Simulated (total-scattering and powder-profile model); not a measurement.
# Pair distribution function of CaSi₂

CaSi₂ (space group R3̄m, No. 166), a = 3.838 Å and c = 15.836 Å (computed by DFT). G(r) = 4πr(ρ(r) − ρ₀) was simulated for X-rays from the atoms' positions and thermal motion, cut at Q = 24 Å⁻¹ as a measurement would be.

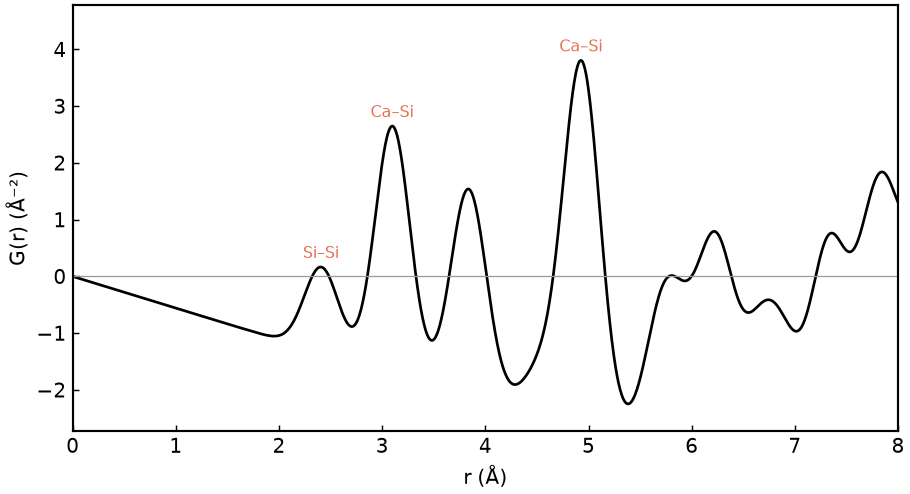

Si–Si pairs make the first peak, at 2.40 Å. In the structure Si has three Si neighbours at 2.41 Å. Next come Ca–Si pairs at 3.10 Å. Below the first distance there are no pairs, so G(r) falls along −4πρ₀r, here with ρ₀ = 0.045 atoms/Å³. With X-rays a pair counts by the product of its electrons: Ca–Ca weighs 2.0 times as much as Si–Si.
